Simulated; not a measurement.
# SiC (F-43m): Mg_i (void), q = +1

How does the lattice of SiC (F-43m) respond to Mg_i (void) at charge +1, and which states lie at the filling edge? The model is a cell of 54 host atoms with 1 Mg put in.

Program: an electronic-structure code. Level of theory: plane-wave PAW DFT, r2SCAN; relaxation and single points of a defect supercell at fixed charge in a uniform background. Results are calculated unless marked as measured.

**1. Set-up**

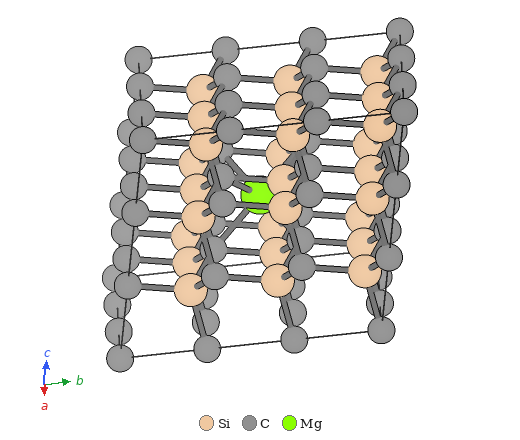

Start, viewed slightly off an axis; silicon light orange, carbon grey, magnesium green. Bonds to atoms that aren't drawn are left out. Some periodic images of atoms are drawn too.

The cell holds 55 atoms: 27 Si, 27 C and 1 Mg. Cell: a = 9.242 Å, b = 9.242 Å, c = 9.242 Å, α = 60.0°, β = 60.0°, γ = 60.0°. It derives from SiC (space group F-43m). Nearest the centre at fractional (0.250, 0.250, 0.917): Mg55 at 0.00 Å, Si25 at 1.89 Å, Si7 at 1.89 Å, Si19 at 1.89 Å, Si29 at 1.89 Å, C20 at 2.18 Å, C8 at 2.18 Å, C2 at 2.18 Å. The cell carries charge +1.

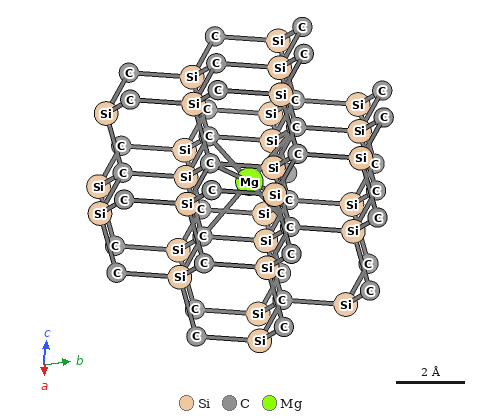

The atoms within 5 Å of the centre.

Known beforehand: the electronic dielectric constant, 7.06, and the static one, 10.43, computed on the host (DFPT, PBEsol, on the r2SCAN cell), and a cell off the functional's own equilibrium shifts the ionic part.

The cell's shortest repeat is 9.2 Å.

The run is spin-polarised, with the moment locked to 1 μB.

**2. Relaxation, r2SCAN**

Each atom starts 0.05 Å or so off its site in a random direction: a symmetric start keeps its symmetry, and would miss off-centre moves and Jahn–Teller distortions. Forces are taken on a 2×2×2 shifted mesh. The cell holds 1 electron fewer than the neutral one, with a uniform background that keeps it neutral on the whole. The electron count is odd, so at least one spin is unpaired; this run locks the moment at 1 μB.

Input file qp1_M1.relax/input.yaml:

```yaml
crystal:
  lattice:
    - [0.0, 6.53488873, 6.53488873]
    - [6.53488873, 0.0, 6.53488873]
    - [6.53488873, 6.53488873, 0.0]
  atoms:
    - { symbol: Si, position: [0.0, 0.0, 0.0] }
    - { symbol: C, position: [0.08333333, 0.08333333, 0.08333333] }
    - { symbol: Si, position: [0.0, 0.0, 0.33333333] }
    - { symbol: C, position: [0.08333333, 0.08333333, 0.41666667] }
    - { symbol: Si, position: [0.0, 0.0, 0.66666667] }
    - { symbol: C, position: [0.08333333, 0.08333333, 0.75] }
    - { symbol: Si, position: [0.0, 0.33333333, 0.0] }
    - { symbol: C, position: [0.08333333, 0.41666667, 0.08333333] }
    - { symbol: Si, position: [0.0, 0.33333333, 0.33333333] }
    - { symbol: C, position: [0.08333333, 0.41666667, 0.41666667] }
    - { symbol: Si, position: [0.0, 0.33333333, 0.66666667] }
    - { symbol: C, position: [0.08333333, 0.41666667, 0.75] }
    - { symbol: Si, position: [0.0, 0.66666667, 0.0] }
    - { symbol: C, position: [0.08333333, 0.75, 0.08333333] }
    - { symbol: Si, position: [0.0, 0.66666667, 0.33333333] }
    - { symbol: C, position: [0.08333333, 0.75, 0.41666667] }
    - { symbol: Si, position: [0.0, 0.66666667, 0.66666667] }
    - { symbol: C, position: [0.08333333, 0.75, 0.75] }
    - { symbol: Si, position: [0.33333333, 0.0, 0.0] }
    - { symbol: C, position: [0.41666667, 0.08333333, 0.08333333] }
    - { symbol: Si, position: [0.33333333, 0.0, 0.33333333] }
    - { symbol: C, position: [0.41666667, 0.08333333, 0.41666667] }
    - { symbol: Si, position: [0.33333333, 0.0, 0.66666667] }
    - { symbol: C, position: [0.41666667, 0.08333333, 0.75] }
    - { symbol: Si, position: [0.33333333, 0.33333333, 0.0] }
    - { symbol: C, position: [0.41666667, 0.41666667, 0.08333333] }
    - { symbol: Si, position: [0.33333333, 0.33333333, 0.33333333] }
    - { symbol: C, position: [0.41666667, 0.41666667, 0.41666667] }
    - { symbol: Si, position: [0.33333333, 0.33333333, 0.66666667] }
    - { symbol: C, position: [0.41666667, 0.41666667, 0.75] }
    - { symbol: Si, position: [0.33333333, 0.66666667, 0.0] }
    - { symbol: C, position: [0.41666667, 0.75, 0.08333333] }
    - { symbol: Si, position: [0.33333333, 0.66666667, 0.33333333] }
    - { symbol: C, position: [0.41666667, 0.75, 0.41666667] }
    - { symbol: Si, position: [0.33333333, 0.66666667, 0.66666667] }
    - { symbol: C, position: [0.41666667, 0.75, 0.75] }
    - { symbol: Si, position: [0.66666667, 0.0, 0.0] }
    - { symbol: C, position: [0.75, 0.08333333, 0.08333333] }
    - { symbol: Si, position: [0.66666667, 0.0, 0.33333333] }
    - { symbol: C, position: [0.75, 0.08333333, 0.41666667] }
    - { symbol: Si, position: [0.66666667, 0.0, 0.66666667] }
    - { symbol: C, position: [0.75, 0.08333333, 0.75] }
    - { symbol: Si, position: [0.66666667, 0.33333333, 0.0] }
    - { symbol: C, position: [0.75, 0.41666667, 0.08333333] }
    - { symbol: Si, position: [0.66666667, 0.33333333, 0.33333333] }
    - { symbol: C, position: [0.75, 0.41666667, 0.41666667] }
    - { symbol: Si, position: [0.66666667, 0.33333333, 0.66666667] }
    - { symbol: C, position: [0.75, 0.41666667, 0.75] }
    - { symbol: Si, position: [0.66666667, 0.66666667, 0.0] }
    - { symbol: C, position: [0.75, 0.75, 0.08333333] }
    - { symbol: Si, position: [0.66666667, 0.66666667, 0.33333333] }
    - { symbol: C, position: [0.75, 0.75, 0.41666667] }
    - { symbol: Si, position: [0.66666667, 0.66666667, 0.66666667] }
    - { symbol: C, position: [0.75, 0.75, 0.75] }
    - { symbol: Mg, position: [0.25, 0.25, 0.916667] }
  host:
    repeats: [3, 3, 3]
    atoms:
      - { symbol: Si, position: [0.0, 0.0, 0.0] }
      - { symbol: C, position: [0.25, 0.25, 0.25] }
total_charge: 1
basis:
  ecutwfc: 500
  xc_grid: 2
hamiltonian:
  xc: r2scan
  pseudopotentials: { kind: paw, paw: { folder: soft_1 } }
kpoints:
  mp_grid: { grid: [2, 2, 2], shift: [0.5, 0.5, 0.5] }
magnetization:
  spin_polarized: true
  initial_magnetization: 1
  spin_locking: { lock_magnetization: hard }
scf:
  occupations: { method: fixed }
  max_iter: 80
output:
  forces: true
  charged_corrections:
    epsilon: 7.06
    static_epsilon: 10.43
    defect_position: [0.25, 0.25, 0.916667]
relax:
  f_tol: 0.02
  max_steps: 80
  random_displacement: { amplitude: 0.05, seed: 621 }
checkpoint:
  write: "../qp1_M1.relax.run"
  compress: false
  write_wavefunctions: true
  write_every: 100000
```

The run is started by

```bash
dft run input.yaml --threads 4 --pin off --max-ram 7536MiB --backend cpu --events-out ev --progress --plain --runs-dir out
```

Numbers of over 12 decimals in the logs are rounded to 6 here.

What it wrote:

```text
[... repeated set-up lines and file paths are left out, and long positions are rounded to six places ...]
Warning: This run holds its total moment fixed (magnetization.spin_locking.lock_magnetization: hard) and mixes its density by anderson or broyden (scf.mixing.algorithm, typed or taken by auto). [...]
Engine: dft, aarch64-unknown-linux-gnu
Pseudopotentials: kind: paw
Pseudopotential: Si, paw, valence charge 4, recommended cutoff 500 eV (meta_gga), soft_1/Si.paw
Pseudopotential: C, paw, valence charge 4, recommended cutoff 500 eV (meta_gga), soft_1/C.paw
Pseudopotential: Mg, paw, valence charge 10, recommended cutoff 500 eV (meta_gga), soft_1/Mg.paw
Functional definition: r2SCAN
  parameter k0 = 0.174
  parameter k1 = 0.065
  parameter a1 = 4.9479
  exchange = r2scan_x(k0 = k0, k1 = k1, a1 = a1)
  correlation = r2scan_c
Crystal: 55 atoms, lattice volume = 558.142 Å³
Basis set: ecut = 500 eV, 14163 PW (Γ), exchange–correlation on 144×144×144 points (8 copies of the dense FFT grid, shifted against one another)
Bands: 168, of which v1, the nominal top of the filled ones, is band 113 counted from 1 (112 counted from 0)
Symmetry: 1 space group operations
k-points: 4 of 8 (time reversal used)
Non-local potential: Si, projectors of the file, l = 0: 2, l = 1: 2, l = 2: 1
Non-local potential: C, projectors of the file, l = 0: 2, l = 1: 2, l = 2: 1
Non-local potential: Mg, projectors of the file, l = 0: 3, l = 1: 2, l = 2: 1
PAW form: soft (Blöchl's): semilocal exchange-correlation on the pseudo side does not see the compensation charge
PAW frozen core: Si, regenerated for the run's functional (the file was generated under x = pbe(κ = 0.804, μ = 0.219515), c = pbe(β = 0.066725))
PAW frozen core: C, regenerated for the run's functional (the file was generated under x = pbe(κ = 0.804, μ = 0.219515), c = pbe(β = 0.066725))
PAW frozen core: Mg, regenerated for the run's functional (the file was generated under x = pbe(κ = 0.804, μ = 0.219515), c = pbe(β = 0.066725))
PAW one-centre angular grid: Si, 302 points (default); XC on 160 Gauss nodes
PAW one-centre angular grid: C, 302 points (default); XC on 219 of its mesh's 2255 points in the sphere
PAW one-centre angular grid: Mg, 302 points (default); XC on 224 Gauss nodes
Initial density: superposition of atomic densities (chi_scale 0.1, normalization cell, long waves kept (reshape's long-wave potential 0.20 eV rms))
Starting moments: Σ|m| = 1 μB on 55 of 55 sites
Initial wavefunctions: pseudopotential atomic-orbital guess
Functional: x = r2scan, c = r2scan; τ floored in thin density (d = 2e-4 eV/Å³)
SCF iter   1: F=—  HF=-26026.141840 eV  |F-HF|=—  |Δ(HF+E_count)|=         —  Δρ=7.26e-2 (↑7.16e-2 ↓7.26e-2)  dr2=1.47e2  dr2_τ=3.72e0  dr2_m=7.61e-3  M=1.000 μB ∫|m|=1.000 μB  β_m=1.20  ethr=3.10e-3  ⟨swp⟩=5.0  Hψ=4704  notcnv=0  defer=398
preconditioner: auto → Resta (q_TF=auto, 2.345 Å⁻¹)  ε∞=3.9  [insulator: Δε(μ)=0.352 eV  Ē_g=13.657 eV  n_scr=112 (ndim 8)  ℏωp=23.2 eV  f_vac=0.000  ε∞_Penn≈3.9]
spin=Collinear: Resta preconditioning applied to the charge; magnetization (m = ρ↑ − ρ↓) channel mixes plain (no charge-response kernel on spin).
SCF iter   2: F=—  HF=-25997.492993 eV  |F-HF|=—  |Δ(HF+E_count)|=    2.86e1  Δρ=4.25e-2 (↑4.22e-2 ↓4.25e-2)  dr2=4.96e1  dr2_τ=1.90e-1  dr2_m=1.04e-3  M=1.000 μB ∫|m|=1.027 μB  β_m=1.20  ethr=3.10e-3  ⟨swp⟩=3.0  Hψ=2369  notcnv=0  defer=418  κ⁻¹=1.0e0(r=1)
SCF iter   3: F=—  HF=-25987.678420 eV  |F-HF|=—  |Δ(HF+E_count)|=    9.81e0  Δρ=1.59e-2 (↑1.58e-2 ↓1.59e-2)  dr2=4.13e0  dr2_τ=1.88e-2  dr2_m=7.52e-4  M=1.000 μB ∫|m|=1.112 μB  β_m=1.20  ethr=3.10e-3  ⟨swp⟩=3.0  Hψ=2116  notcnv=0  defer=402  κ⁻¹=6.3e-2(r=2)
SCF iter   4: F=—  HF=-25988.051692 eV  |F-HF|=—  |Δ(HF+E_count)|=   3.73e-1  Δρ=1.04e-2 (↑1.04e-2 ↓1.04e-2)  dr2=1.37e0  dr2_τ=7.40e-3  dr2_m=2.94e-4  M=1.000 μB ∫|m|=1.071 μB  β_m=1.20  ethr=1.84e-3  ⟨swp⟩=3.0  Hψ=2022  notcnv=0  defer=424  κ⁻¹=3.8e-3(r=3)
SCF iter   5: F=—  HF=-25988.272243 eV  |F-HF|=—  |Δ(HF+E_count)|=   2.21e-1  Δρ=1.40e-3 (↑1.28e-3 ↓1.40e-3)  dr2=4.62e-2  dr2_τ=2.49e-4  dr2_m=5.39e-4  M=1.000 μB ∫|m|=1.026 μB  β_m=1.20  ethr=6.08e-4  ⟨swp⟩=3.0  Hψ=1850  notcnv=0  defer=424  κ⁻¹=1.7e-4(r=4)
SCF iter   6: F=—  HF=-25988.280174 eV  |F-HF|=—  |Δ(HF+E_count)|=   7.93e-3  Δρ=7.56e-4 (↑7.35e-4 ↓7.56e-4)  dr2=1.11e-2  dr2_τ=5.33e-5  dr2_m=8.79e-5  M=1.000 μB ∫|m|=1.039 μB  β_m=1.20  ethr=2.05e-5  ⟨swp⟩=2.8  Hψ=1782  notcnv=0  defer=428  κ⁻¹=6.7e-5(r=5)
SCF iter   7: F=—  HF=-25988.280590 eV  |F-HF|=—  |Δ(HF+E_count)|=   4.15e-4  Δρ=3.64e-4 (↑3.36e-4 ↓3.64e-4)  dr2=1.53e-3  dr2_τ=1.32e-5  dr2_m=3.47e-5  M=1.000 μB ∫|m|=1.044 μB  β_m=1.20  ethr=4.92e-6  ⟨swp⟩=3.0  Hψ=1642  notcnv=0  defer=428  κ⁻¹=1.0e-5(r=6)
SCF iter   8: F=—  HF=-25988.280989 eV  |F-HF|=—  |Δ(HF+E_count)|=   4.00e-4  Δρ=1.85e-4 (↑1.85e-4 ↓1.83e-4)  dr2=4.66e-4  dr2_τ=3.21e-6  dr2_m=4.07e-6  M=1.000 μB ∫|m|=1.037 μB  β_m=1.20  ethr=6.78e-7  ⟨swp⟩=2.1  Hψ=2034  notcnv=0  defer=428  κ⁻¹=3.6e-6(r=7)
SCF iter   9: F=—  HF=-25988.281177 eV  |F-HF|=—  |Δ(HF+E_count)|=   1.87e-4  Δρ=7.15e-5 (↑7.15e-5 ↓6.99e-5)  dr2=7.25e-5  dr2_τ=5.63e-7  dr2_m=3.37e-6  M=1.000 μB ∫|m|=1.036 μB  β_m=1.20  ethr=2.07e-7  ⟨swp⟩=2.1  Hψ=1851  notcnv=0  defer=428  κ⁻¹=7.4e-7(r=8)
[...]
relax step   3: F+E_penalty+E_count = -25995.50556939 eV  Δ(F+E_penalty+E_count) = -8.703e-1 eV  max|allowed force component| = 1.852e-1 eV/Å  Δτ_max = 0.0808 Å  (7 SCF iters, dr2 threshold 1.00e-4 eV, accepted)
relax step   4: F+E_penalty+E_count = -25995.51959678 eV  Δ(F+E_penalty+E_count) = -1.403e-2 eV  max|allowed force component| = 5.532e-2 eV/Å  Δτ_max = 0.0136 Å  (7 SCF iters, dr2 threshold 2.14e-6 eV, accepted)
[...]
relax step   5: F+E_penalty+E_count = -25995.52012986 eV  Δ(F+E_penalty+E_count) = -5.331e-4 eV  max|allowed force component| = 9.721e-3 eV/Å  Δτ_max = 0.0026 Å  (7 SCF iters, accepted)
NSCF: frozen V_eff on 4 k-points
the band table was solved once a step of the walk had ended and its energy, with any forces and stress, was formed, with the checks that follow a solve (7911 applications of the Hamiltonian). They found nothing against the state; [...]
iter 1 solved again at ethr=2.53e-12 eV; its pass at ethr=3.10e-3 eV (dr2=5.68e-9 eV) is discarded
SCF iter   1: F=—  HF=-25995.520130 eV  |F-HF|=—  |Δ(HF+E_count)|=         —  Δρ=6.35e-7 (↑5.97e-7 ↓6.35e-7)  dr2=5.67e-9  dr2_τ=3.08e-11  dr2_m=2.22e-10  M=1.000 μB ∫|m|=1.036 μB  β_m=1.20  ethr=2.53e-12  ⟨swp⟩=2.0  Hψ=4602  notcnv=0
SCF iter   2: F=-25995.520130 eV  HF=-25995.520130 eV  |F-HF|=1.84e-9  |Δ(HF+E_count)|=   2.18e-9  Δρ=4.47e-7 (↑4.36e-7 ↓4.47e-7)  dr2=3.07e-9  dr2_τ=1.60e-11  dr2_m=1.44e-11  M=1.000 μB ∫|m|=1.036 μB  ethr=2.52e-12  ⟨swp⟩=2.0  Hψ=2276  notcnv=0
SCF 6 converged in 2 iterations: F = -25995.520130 eV  dr2 = 3.07e-9
NSCF: frozen V_eff on 4 k-points
the band table was solved once a step of the walk had ended and its energy, with any forces and stress, was formed, with the checks that follow a solve (4954 applications of the Hamiltonian). They found nothing against the state; [...]
SCF converged after 2 iterations
Stability not checked: this state was not tested for a lower state beside it, because the mixer in use, unlike msr1, does not test its closes by its own steps (another_mixer; see scf.mixing.algorithm and scf.lower_state_search)
Magnetization: 1.0000 μB (113.0000 up, 112.0000 down)
Absolute magnetization: 1.0405 μB (∫|ρ↑−ρ↓|, with the PAW one-centre terms)
Spin contamination: 0.0010 ħ² per cell (⟨S²⟩ above its minimum at these occupations)
Per-site moments (μB) at R_I (Å): [(0.00393013, 0.774587), (0.00238771, 0.784287), (0.00423162, 0.775232), [... 52 left out ...]
Free energy (F): -25995.520130 eV
Harris-Foulkes:  -25995.520130 eV  (|F-HF|=1.84e-9)
Internal energy: -25995.520130 eV  (E = F + TS)
E sigma→0 (E₀):  -25995.520130 eV
Fermi energy:    12.014946 (↑ 12.201584, ↓ 9.561874) eV
--- Per-component energies (eV) ---
  E_band       = 413.574215
  E_kinetic    = 3686.478256
  E_local      = -4588.876417  (includes V_loc(G=0)·N_el)
  E_nonlocal   = 1382.755166
  E_hartree    = 1650.979368
  E_xc         = -2761.966348
  E_vxc        = -3214.450256  (∫ρ·V_xc dr)
  E_paw        = -17038.843688  (= ΣΔE_a)
  E_vpaw       = -304.316867  (= ΣTr[D̂ρ^β])
  E_aug_tail   = 0.000369  (compensation charges beyond the density's cutoff)
  E_vtau       = 150.025655  (kinetic-family band-sum trace: ∫τ·v_τ [+ j·A + Jᵃ·Aᵃ] dr)
  E_ewald      = -8323.288039
  E_core_change = -2.758797  (= ΣΔE_core)
  E_smearing   = -0.000000  (= −TS)
  E_closure    = -0.000000  (closes the sum)
  E_deformation_potential = 18.513270  (in the stress; not in F)
  Σ components = -25995.520130   (vs F -25995.520130, Δ=0.00e0)
--- Forces (eV/Å), atoms counted from 1 ---
  atom   1  Si     0.00277189     0.00190387    -0.00259809
  atom   2  C      0.00167428     0.00222581    -0.00314978
  [... 4 atoms left out ...]
  atom   7  Si     0.00970207     0.00416729     0.00638922
  atom   8  C     -0.00364636    -0.00174933    -0.00084708
  [... 10 atoms left out ...]
  atom  19  Si    -0.00550396     0.00001255     0.00177482
  atom  20  C     -0.00137820    -0.00320747     0.00065505
  [... 3 atoms left out ...]
  atom  24  C     -0.00202200     0.00430984     0.00352860
  atom  25  Si    -0.00132319    -0.00336560    -0.00402591
  [... 3 atoms left out ...]
  atom  29  Si     0.00033168    -0.00625735     0.00067387
  atom  30  C     -0.00032607    -0.00213984    -0.00213439
  [... 24 atoms left out ...]
  atom  55  Mg     0.00255512    -0.00251346    -0.00643584
  max |Σ_I F_I| component: 3.98e-3 eV/Å
--- Charged-cell corrections in eV (Makov–Payne, q = +1.000 e, ε = 10.430) ---
  F (periodic)     = -25995.520130  (uncorrected; the corrections below are reported, never added to it)
  E_corr1          = +0.242156  (monopole, q²α_M/2εL)
  F Makov-Payne    = -25995.277974  (F + E_corr1; no measured alignment; for a localised charge, not one spread in a band: unchecked)
  no potential alignment in this run, which stands beside a crystal: run the host's input off dft write-host-input, and read the two finished runs by dft place-levels (neither reads a slab, a wire or a sheet, whose cell leaves a vacuum)
--- Band table (eV; the first three rows and the last of 8) ---
  k-point 0 ↑: bands = ["-68.1136", "-33.2627", "-33.2625", "-33.2621", [... 160 left out ...] "18.5373", "18.5399", "18.6133", "18.8460"]
  k-point 1 ↑: bands = ["-68.1136", "-33.2627", "-33.2625", "-33.2621", [... 160 left out ...] "18.2528", "18.3251", "18.3806", "18.5283"]
  [... further k-points left out ...]
--- Relaxed structure (5 steps of the walk, 5 accepted, 0 SCFs on fresh bases) ---
  F+E_penalty+E_count = -25995.52012986 eV   max|allowed force component| = 9.721e-3 eV/Å
  atoms:
    - { symbol: Si, position: [-5.793223738964124e-5, 0.000326, -0.001472] }
    - { symbol: C, position: [0.083919, 0.084452, 0.082659] }
    [... 4 atoms left out ...]
    - { symbol: Si, position: [-0.032100, 0.345660, 0.009467] }
    - { symbol: C, position: [0.084206, 0.416803, 0.082709] }
    [... 10 atoms left out ...]
    - { symbol: Si, position: [0.343514, -0.032020, 0.011744] }
    - { symbol: C, position: [0.416738, 0.084294, 0.082737] }
    [... 3 atoms left out ...]
    - { symbol: C, position: [0.416675, 0.084001, 0.750362] }
    - { symbol: Si, position: [0.344568, 0.344627, 0.010485] }
    [... 3 atoms left out ...]
    - { symbol: Si, position: [0.345761, 0.343636, 0.633818] }
    - { symbol: C, position: [0.416764, 0.416848, 0.750163] }
    [... 24 atoms left out ...]
    - { symbol: Mg, position: [0.250417, 0.250485, 0.916280] }
```

Wall time 5.4 min (4 threads of Arm Neoverse V1, shared host); peak memory 3.4 GiB.

Step by step:

```tsv
step	energy less that of the first step (eV)	largest force component (eV/Å)
1	0.0000	8.8221
2	-6.3541	2.6433
3	-7.2243	0.1852
4	-7.2384	0.0553
5	-7.2389	0.0097
```

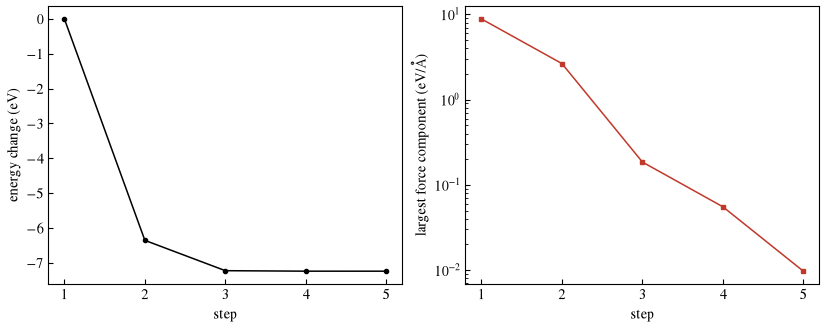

Energy and largest force along the relaxation.

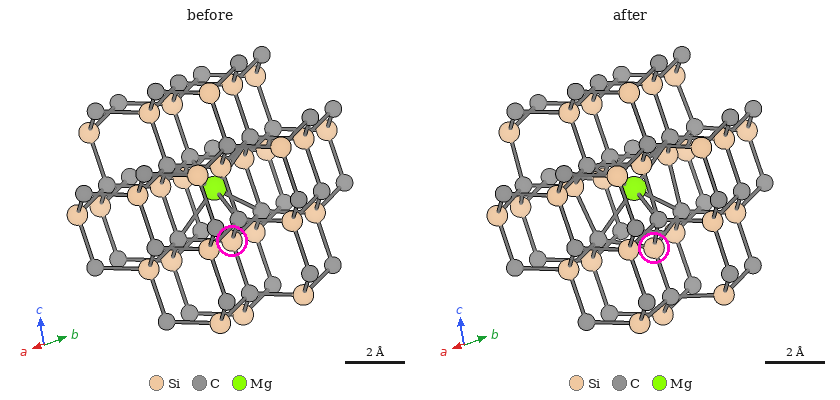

Before and after: the atoms that start within 5 Å of the centre. Si29, which moves most, is ringed if it is among them.

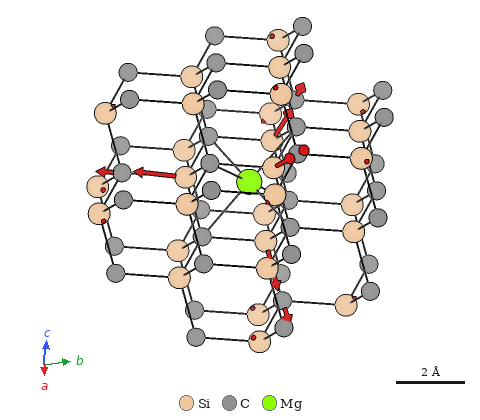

Displacements in the relaxation from the typed sites near the centre, exaggerated, the mean shift taken out; the longest in the cell stands for 0.25 Å.

The atoms that moved most (Å, from the sites as typed, ahead of the random displacement, the mean shift of all atoms taken out):

```tsv
atom	dx	dy	dz	length
Si29	-0.149	-0.134	0.143	0.246
Si19	-0.134	0.143	-0.148	0.245
Si7	0.141	-0.149	-0.135	0.245
Si25	0.141	0.141	0.141	0.245
C28	-0.061	-0.064	0.063	0.108
C26	0.062	0.062	0.062	0.108
C44	0.063	-0.060	-0.064	0.108
C32	-0.064	0.062	-0.060	0.108
```

The largest force component ends at 0.0097 eV/Å, within the tolerance of 0.02 eV/Å. The energy fell by 7.24 eV, counted from the randomly displaced start.

Neighbours of Mg55 at the end:

```tsv
atom	distance (Å)
Si29	2.131
Si25	2.132
Si19	2.132
Si7	2.132
C24	2.172
C12	2.172
C2	2.173
C30	2.174
C8	2.174
C20	2.175
```

(Part 1 of 2 ends here.)

[Logs are printed without paths, hosts, clocks, repeated set-up lines and the standing remarks that a program may print on its own settings, such as how far it seeks lower states.]

[Hosts, paths, dates, database ids (printed as entryN), source tags and the programs' standing remarks are cut or masked in the printed files.]

[A defect's name tells the site on which it was built; relaxed atoms can leave that site.]

[For some hosts the program warned that the k-mesh of the response run may be too coarse for force constants and the static dielectric constant; such warnings are not shown here.]
